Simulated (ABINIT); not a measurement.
# KI (Pm-3m): a self-consistent loop beyond G0W0, cycle by cycle, part 3 of 3

Aim: iterate the self-energy on KI (Pm-3m) and follow the gap from cycle to cycle.

ABINIT 10.8.3; LDA and many-body steps on it, plane waves. Known limits of the many-body steps: not at the basis limit; no spin-orbit coupling; coarse k mesh.

So far. Step 11 (QSGW, cycle 3): Against the cycle before, the gap moves by +0.085 eV.

**14. QSGW, cycle 4**

This step: QSGW on LDA, plane waves, norm-conserving pseudopotentials.

run.abi

```
acell 3*1.0 Angstrom
rprim 
  4.291196660000 0.000000000000 0.000000000000
  0.000000000000 4.291196660000 0.000000000000
  0.000000000000 0.000000000000 4.291196660000
ntypat 2
znucl 19 53
natom 2
typat 1 2
xred 
  0.000000000000 0.000000000000 0.000000000000
  0.500000000000 0.500000000000 0.500000000000
pp_dirpath "pseudos"
pseudos "K.upf, I.upf"
ecut 32
ngkpt 2 2 2
nshiftk 1
shiftk 0 0 0
kptopt 1
chksymbreak 0
istwfk *1
occopt 1
irdwfk 1
optdriver 4
nband 40
gwcalctyp 28
ecutsigx 32
symsigma 0
nkptgw 4
kptgw 
  0.0000000000 0.0000000000 0.0000000000
  0.5000000000 0.0000000000 0.0000000000
  0.5000000000 0.5000000000 0.0000000000
  0.5000000000 0.5000000000 0.5000000000
bdgw 
  1 14
  1 14
  1 14
  1 14
ecuteps 3.2
irdscr 1
ppmodel 1
irdqps 1
rhoqpmix 0.3
indata_prefix "in"
outdata_prefix "out"
tmpdata_prefix "tmp"
```

Run with:

```
$ OMP_NUM_THREADS=1 mpirun -n 4 abinit run.abi > log
```

Numbers of over 12 decimals in the logs are rounded to 6 here.

What it wrote:

```text
.Version 10.8.3 of ABINIT. v10.8.2 released Aug 2026.

 Symmetries : space group Pm -3 m (#221); Bravais cP (primitive cubic)
[... echo of the input left out ...]
== DATASET  1 ==================================================================
-   mpi_nproc: 4, omp_nthreads: 1 (-1 if OMP is not activated)

--- !DatasetInfo
iteration_state: {dtset: 1, }
dimensions: {natom: 2, nkpt: 4, mband: 40, nsppol: 1, nspinor: 1, nspden: 1, mpw: 4636, }
cutoff_energies: {ecut:  32.0, pawecutdg:  -1.0, }
[...]
.  kptgw no:  2; Maximum DeltaE = (  -7.069   0.048) for band index:  1
.  kptgw no:  3; Maximum DeltaE = (  -7.214  -0.038) for band index:  1
.  kptgw no:  4; Maximum DeltaE = (  -7.100   0.053) for band index:  1

== END DATASET(S) ==============================================================
================================================================================

 -outvars: echo values of variables after computation  --------
           etotal      0.0000000000E+00
            nband          40
             nkpt           4
          spgroup         221
 [... the other variables as echoed above ...]

 Calculation completed.
```

It took 5.4 s on 4 MPI ranks of Arm Neoverse V2, shared host; peak memory 0.89 GiB; 21 s of CPU time.

This step gave:

```
quasiparticle gap on the mesh                         : 5.609 eV
gap of the density functional on the mesh             : 2.984 eV
k of the valence top                                  : 0.5, 0.5, 0
k of the conduction bottom                            : 0, 0, 0
least direct quasiparticle gap on the computed points : 6.031 eV
```

Against the cycle before, the gap moves by −0.019 eV.

**15. Screening, 2×2×2 mesh, 40 bands, screening to 87.1 eV**

This step: RPA screening on LDA, plane waves, norm-conserving pseudopotentials.

Edit run.abi of step 14 so:

```diff
@@ -23,23 +23,13 @@
 irdwfk 1
-optdriver 4
+optdriver 3
 nband 40
+ecuteps 3.2
+inclvkb 2
+awtr 1
+symchi 1
 gwcalctyp 28
-ecutsigx 32
-symsigma 0
-nkptgw 4
-kptgw 
-  0.0000000000 0.0000000000 0.0000000000
-  0.5000000000 0.0000000000 0.0000000000
-  0.5000000000 0.5000000000 0.0000000000
-  0.5000000000 0.5000000000 0.5000000000
-bdgw 
-  1 14
-  1 14
-  1 14
-  1 14
-ecuteps 3.2
-irdscr 1
-ppmodel 1
-irdqps 1
-rhoqpmix 0.3
+mbpt_sciss 2.652 eV
+nqptdm 1
+qptdm 
+  0 0 0
 indata_prefix "in"
```

What it wrote:

```text
.Version 10.8.3 of ABINIT. v10.8.2 released Aug 2026.

 Symmetries : space group Pm -3 m (#221); Bravais cP (primitive cubic)
[... echo of the input left out ...]
== DATASET  1 ==================================================================
-   mpi_nproc: 4, omp_nthreads: 1 (-1 if OMP is not activated)

--- !DatasetInfo
iteration_state: {dtset: 1, }
dimensions: {natom: 2, nkpt: 4, mband: 40, nsppol: 1, nspinor: 1, nspden: 1, mpw: 4636, }
cutoff_energies: {ecut:  32.0, pawecutdg:  -1.0, }
[...]
[... chi0 elements left out ...]
 For q-point:  0.000010 0.000020 0.000030
  dielectric constant =   3.6342
  dielectric constant without local fields =   4.1968

  Average fulfillment of the sum rule on Im[epsilon] for q-point    1 :     63.66  [%]
[... wings left out ...]
== END DATASET(S) ==============================================================
================================================================================

 -outvars: echo values of variables after computation  --------
           etotal      0.0000000000E+00
            nband          40
             nkpt           4
          spgroup         221
 [... the other variables as echoed above ...]

 Calculation completed.
```

The job ended after 2.4 s (4 MPI ranks; peak memory 0.11 GiB; 9.2 s of CPU time).

This step gave:

* ε∞ with local fields, on this mesh, along the program's q direction: 3.634
* the same without local fields: 4.197
* plasma frequency: 16.71 eV
* plane waves in the screening matrix: 147

This screening uses the functional's bands under a rigid shift, the mean opening of the cycle before.

**16. Screening, 2×2×2 mesh, 40 bands, screening to 87.1 eV**

This step: RPA screening on LDA from quasiparticle energies and orbitals, plane waves, norm-conserving pseudopotentials.

Edit run.abi of step 15 so:

```diff
@@ -29,7 +29,9 @@
 symchi 1
+irdqps 1
 gwcalctyp 28
-mbpt_sciss 2.652 eV
-nqptdm 1
+nqptdm 3
 qptdm 
-  0 0 0
+  0.5000000000 0.0000000000 0.0000000000
+  0.5000000000 0.5000000000 0.0000000000
+  0.5000000000 0.5000000000 0.5000000000
 indata_prefix "in"
```

mrgscr.stdin

```
2
merged
q0_SCR
out_SCR
1
```

Run with:

```
$ OMP_NUM_THREADS=1 mpirun -n 4 abinit run.abi > log; mrgscr < mrgscr.stdin
```

What it wrote:

```text
.Version 10.8.3 of ABINIT. v10.8.2 released Aug 2026.

 Symmetries : space group Pm -3 m (#221); Bravais cP (primitive cubic)
[... echo of the input left out ...]
== DATASET  1 ==================================================================
-   mpi_nproc: 4, omp_nthreads: 1 (-1 if OMP is not activated)

--- !DatasetInfo
iteration_state: {dtset: 1, }
dimensions: {natom: 2, nkpt: 4, mband: 40, nsppol: 1, nspinor: 1, nspden: 1, mpw: 4636, }
cutoff_energies: {ecut:  32.0, pawecutdg:  -1.0, }
[...]
q-point number  1        q = ( 0.500000, 0.000000, 0.000000) [r.l.u.]
--------------------------------------------------------------------------------
[... chi0 elements left out ...]
  Average fulfillment of the sum rule on Im[epsilon] for q-point    2 :     80.83  [%]

--------------------------------------------------------------------------------
  q-point number  2        q = ( 0.500000, 0.500000, 0.000000) [r.l.u.]
--------------------------------------------------------------------------------
[... chi0 elements left out ...]
  Average fulfillment of the sum rule on Im[epsilon] for q-point    3 :     75.45  [%]

 [... 1 further q-points ...]
```

It took 2.2 s on 4 MPI ranks; peak memory 0.11 GiB.

This step gave:

```yaml
plasma_frequency: 16.71 eV
plane_waves_in_the_screening_matrix: 147
```

This screening reads the quasiparticle levels of the cycle before.

**17. QSGW, cycle 5**

This step: QSGW on LDA, plane waves, norm-conserving pseudopotentials.

Edit run.abi of step 16 so:

```diff
@@ -23,12 +23,10 @@
 irdwfk 1
-optdriver 3
+optdriver 4
 nband 40
-ecuteps 3.2
-inclvkb 2
-awtr 1
-symchi 1
-irdqps 1
 gwcalctyp 28
-nqptdm 3
-qptdm 
+ecutsigx 32
+symsigma 0
+nkptgw 4
+kptgw 
+  0.0000000000 0.0000000000 0.0000000000
   0.5000000000 0.0000000000 0.0000000000
@@ -36,2 +34,12 @@
   0.5000000000 0.5000000000 0.5000000000
+bdgw 
+  1 14
+  1 14
+  1 14
+  1 14
+ecuteps 3.2
+irdscr 1
+ppmodel 1
+irdqps 1
+rhoqpmix 0.3
 indata_prefix "in"
```

Run with:

```
$ OMP_NUM_THREADS=1 mpirun -n 4 abinit run.abi > log
```

What it wrote:

```text
.Version 10.8.3 of ABINIT. v10.8.2 released Aug 2026.

 Symmetries : space group Pm -3 m (#221); Bravais cP (primitive cubic)
[... echo of the input left out ...]
== DATASET  1 ==================================================================
-   mpi_nproc: 4, omp_nthreads: 1 (-1 if OMP is not activated)

--- !DatasetInfo
iteration_state: {dtset: 1, }
dimensions: {natom: 2, nkpt: 4, mband: 40, nsppol: 1, nspinor: 1, nspden: 1, mpw: 4636, }
cutoff_energies: {ecut:  32.0, pawecutdg:  -1.0, }
[...]
.  kptgw no:  2; Maximum DeltaE = (   5.378  -0.057) for band index:  1
.  kptgw no:  3; Maximum DeltaE = (   5.479  -0.802) for band index:  1
.  kptgw no:  4; Maximum DeltaE = (   5.305  -0.657) for band index:  1

== END DATASET(S) ==============================================================
================================================================================

 -outvars: echo values of variables after computation  --------
           etotal      0.0000000000E+00
            nband          40
             nkpt           4
          spgroup         221
 [... the other variables as echoed above ...]

 Calculation completed.
```

It took 5.4 s on 4 MPI ranks; peak memory 0.89 GiB; 21 s of CPU time.

Numbers from this step:

* quasiparticle gap on the mesh: 5.592 eV
* gap of the density functional on the mesh: 2.984 eV
* k of the valence top: 0.5, 0.5, 0
* k of the conduction bottom: 0, 0, 0
* least direct quasiparticle gap on the computed points: 6.015 eV

Against the cycle before, the gap moves by −0.017 eV.

**18. Screening, 2×2×2 mesh, 40 bands, screening to 87.1 eV**

This step: RPA screening on LDA, plane waves, norm-conserving pseudopotentials.

Edit run.abi of step 17 so:

```diff
@@ -23,23 +23,13 @@
 irdwfk 1
-optdriver 4
+optdriver 3
 nband 40
+ecuteps 3.2
+inclvkb 2
+awtr 1
+symchi 1
 gwcalctyp 28
-ecutsigx 32
-symsigma 0
-nkptgw 4
-kptgw 
-  0.0000000000 0.0000000000 0.0000000000
-  0.5000000000 0.0000000000 0.0000000000
-  0.5000000000 0.5000000000 0.0000000000
-  0.5000000000 0.5000000000 0.5000000000
-bdgw 
-  1 14
-  1 14
-  1 14
-  1 14
-ecuteps 3.2
-irdscr 1
-ppmodel 1
-irdqps 1
-rhoqpmix 0.3
+mbpt_sciss 2.636 eV
+nqptdm 1
+qptdm 
+  0 0 0
 indata_prefix "in"
```

What it wrote:

```text
.Version 10.8.3 of ABINIT. v10.8.2 released Aug 2026.

 Symmetries : space group Pm -3 m (#221); Bravais cP (primitive cubic)
[... echo of the input left out ...]
== DATASET  1 ==================================================================
-   mpi_nproc: 4, omp_nthreads: 1 (-1 if OMP is not activated)

--- !DatasetInfo
iteration_state: {dtset: 1, }
dimensions: {natom: 2, nkpt: 4, mband: 40, nsppol: 1, nspinor: 1, nspden: 1, mpw: 4636, }
cutoff_energies: {ecut:  32.0, pawecutdg:  -1.0, }
[...]
[... chi0 elements left out ...]
 For q-point:  0.000010 0.000020 0.000030
  dielectric constant =   3.6389
  dielectric constant without local fields =   4.2029

  Average fulfillment of the sum rule on Im[epsilon] for q-point    1 :     63.62  [%]
[... wings left out ...]
== END DATASET(S) ==============================================================
================================================================================

 -outvars: echo values of variables after computation  --------
           etotal      0.0000000000E+00
            nband          40
             nkpt           4
          spgroup         221
 [... the other variables as echoed above ...]

 Calculation completed.
```

Elapsed: 2.4 s, on 4 MPI ranks; peak memory 0.11 GiB; 9.2 s of CPU time.

This step gave:

- ε∞ with local fields, on this mesh, along the program's q direction: 3.639
- the same without local fields: 4.203
- plasma frequency: 16.71 eV
- plane waves in the screening matrix: 147

This screening uses the functional's bands under a rigid shift, the mean opening of the cycle before.

**19. Screening, 2×2×2 mesh, 40 bands, screening to 87.1 eV**

This step: RPA screening on LDA from quasiparticle energies and orbitals, plane waves, norm-conserving pseudopotentials.

Edit run.abi of step 18 so:

```diff
@@ -29,7 +29,9 @@
 symchi 1
+irdqps 1
 gwcalctyp 28
-mbpt_sciss 2.636 eV
-nqptdm 1
+nqptdm 3
 qptdm 
-  0 0 0
+  0.5000000000 0.0000000000 0.0000000000
+  0.5000000000 0.5000000000 0.0000000000
+  0.5000000000 0.5000000000 0.5000000000
 indata_prefix "in"
```

mrgscr.stdin is that of step 16.

Run with:

```
$ OMP_NUM_THREADS=1 mpirun -n 4 abinit run.abi > log; mrgscr < mrgscr.stdin
```

What it wrote:

```text
.Version 10.8.3 of ABINIT. v10.8.2 released Aug 2026.

 Symmetries : space group Pm -3 m (#221); Bravais cP (primitive cubic)
[... echo of the input left out ...]
== DATASET  1 ==================================================================
-   mpi_nproc: 4, omp_nthreads: 1 (-1 if OMP is not activated)

--- !DatasetInfo
iteration_state: {dtset: 1, }
dimensions: {natom: 2, nkpt: 4, mband: 40, nsppol: 1, nspinor: 1, nspden: 1, mpw: 4636, }
cutoff_energies: {ecut:  32.0, pawecutdg:  -1.0, }
[...]
q-point number  1        q = ( 0.500000, 0.000000, 0.000000) [r.l.u.]
--------------------------------------------------------------------------------
[... chi0 elements left out ...]
  Average fulfillment of the sum rule on Im[epsilon] for q-point    2 :     80.59  [%]

--------------------------------------------------------------------------------
  q-point number  2        q = ( 0.500000, 0.500000, 0.000000) [r.l.u.]
--------------------------------------------------------------------------------
[... chi0 elements left out ...]
  Average fulfillment of the sum rule on Im[epsilon] for q-point    3 :     75.15  [%]

 [... 1 further q-points ...]
```

It took 2.2 s on 4 MPI ranks; peak memory 0.11 GiB; 8.6 s of CPU time.

Numbers from this step:

- plasma frequency: 16.71 eV
- plane waves in the screening matrix: 147

This screening reads the quasiparticle levels of the cycle before.

**20. QSGW, cycle 6**

This step: QSGW on LDA, plane waves, norm-conserving pseudopotentials.

Edit run.abi of step 19 so:

```diff
@@ -23,12 +23,10 @@
 irdwfk 1
-optdriver 3
+optdriver 4
 nband 40
-ecuteps 3.2
-inclvkb 2
-awtr 1
-symchi 1
-irdqps 1
 gwcalctyp 28
-nqptdm 3
-qptdm 
+ecutsigx 32
+symsigma 0
+nkptgw 4
+kptgw 
+  0.0000000000 0.0000000000 0.0000000000
   0.5000000000 0.0000000000 0.0000000000
@@ -36,2 +34,12 @@
   0.5000000000 0.5000000000 0.5000000000
+bdgw 
+  1 14
+  1 14
+  1 14
+  1 14
+ecuteps 3.2
+irdscr 1
+ppmodel 1
+irdqps 1
+rhoqpmix 0.3
 indata_prefix "in"
```

Run with:

```
$ OMP_NUM_THREADS=1 mpirun -n 4 abinit run.abi > log
```

What it wrote:

```text
.Version 10.8.3 of ABINIT. v10.8.2 released Aug 2026.

 Symmetries : space group Pm -3 m (#221); Bravais cP (primitive cubic)
[... echo of the input left out ...]
== DATASET  1 ==================================================================
-   mpi_nproc: 4, omp_nthreads: 1 (-1 if OMP is not activated)

--- !DatasetInfo
iteration_state: {dtset: 1, }
dimensions: {natom: 2, nkpt: 4, mband: 40, nsppol: 1, nspinor: 1, nspden: 1, mpw: 4636, }
cutoff_energies: {ecut:  32.0, pawecutdg:  -1.0, }
[...]
.  kptgw no:  2; Maximum DeltaE = (  -5.443  -0.010) for band index:  1
.  kptgw no:  3; Maximum DeltaE = (  -5.425  -0.005) for band index:  1
.  kptgw no:  4; Maximum DeltaE = (  -5.645   0.009) for band index:  1

== END DATASET(S) ==============================================================
================================================================================

 -outvars: echo values of variables after computation  --------
           etotal      0.0000000000E+00
            nband          40
             nkpt           4
          spgroup         221
 [... the other variables as echoed above ...]

 Calculation completed.
```

Elapsed: 5.4 s, on 4 MPI ranks; peak memory 0.89 GiB.

Numbers from this step:

```
quasiparticle gap on the mesh                         : 5.583 eV
gap of the density functional on the mesh             : 2.984 eV
k of the valence top                                  : 0.5, 0.5, 0
k of the conduction bottom                            : 0, 0, 0
least direct quasiparticle gap on the computed points : 6.006 eV
```

Against the cycle before, the gap moves by −0.009 eV.

**21. Side by side**

Times are wall times on 4 MPI ranks of Arm Neoverse V2, shared host, good to a factor of about two. A run's time includes the screening step that it read.

```
          run   mesh  bands  screening cutoff (eV)  DFT gap (eV)  gap on the mesh (eV)  direct (eV)  ε∞ used   time
         G0W0  2×2×2     40                   87.1         2.984                 4.781        5.199     4.79  5.4 s
QSGW, cycle 1  2×2×2     40                   87.1         2.984                 5.170        5.589     4.79  7.9 s
QSGW, cycle 2  2×2×2     40                   87.1         2.984                 5.543        5.967     3.76   10 s
QSGW, cycle 3  2×2×2     40                   87.1         2.984                 5.628        6.049     3.66   10 s
QSGW, cycle 4  2×2×2     40                   87.1         2.984                 5.609        6.031     3.63   10 s
QSGW, cycle 5  2×2×2     40                   87.1         2.984                 5.592        6.015     3.63   10 s
QSGW, cycle 6  2×2×2     40                   87.1         2.984                 5.583        6.006     3.64   10 s
```

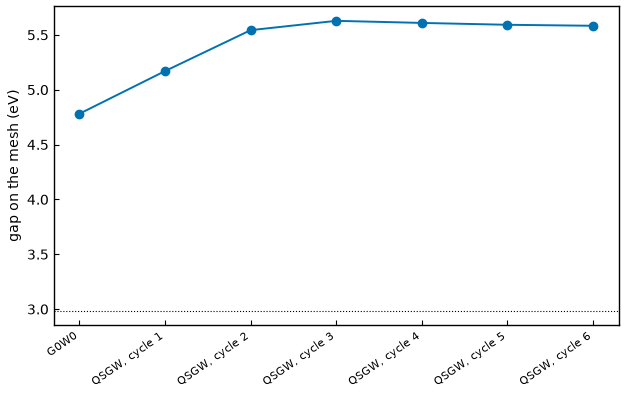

The gap through the cycles; the dotted line is the starting gap.

**22. What came out**

```
G0W0          : 4.781 eV
QSGW, cycle 1 : 5.170 eV
QSGW, cycle 2 : 5.543 eV
QSGW, cycle 3 : 5.628 eV
QSGW, cycle 4 : 5.609 eV
QSGW, cycle 5 : 5.592 eV
QSGW, cycle 6 : 5.583 eV
known limits  : not at the basis limit; no spin-orbit coupling; coarse k mesh
```

Only the bands that the input lists are updated; the others, empty or deep, keep the functional's energies or take a rigid shift. QSGW ends at 5.58 eV, +0.80 eV from G0W0, after 6 cycles that took 55 s beside the first screening; the last moved the gap by 0.009 eV. Bands and cutoff are finite, so the gap is not at the basis limit. The miss can reach some tenths of an eV and take either sign; the mesh is an error of its own. The 2×2×2 mesh is coarse for this cell, which bears on the long-range parts of exchange and screening. In the updated screening the q = 0 part is built from Kohn-Sham bands under a rigid shift, the other q from the quasiparticle levels. The many-body steps are scalar-relativistic: spin-orbit coupling is not in them.

[Paths, hosts, dates, memory and timing lines, banners, echoed tables and standing remarks are left out of the program output.]

[Logs are printed without paths, hosts, clocks, repeated set-up lines and the standing remarks that a program may print on its own settings, such as how far it seeks lower states.]

[Runs of the session that timed out or met a known fault of the program may be left out.]

[Hosts, paths, dates, database ids (printed as entryN), source tags and the programs' standing remarks are cut or masked in the printed files.]

[G0W0 gaps are taken among the corrected bands and points alone; a level outside them can change the order at an edge.]

[Where the unnamed code stands beside ABINIT at settings called matched, ABINIT's density can come from a denser mesh and the files from another edition; pairs whose starting gaps differed by over 0.03 eV were left out, so agreement reads better than it is.]
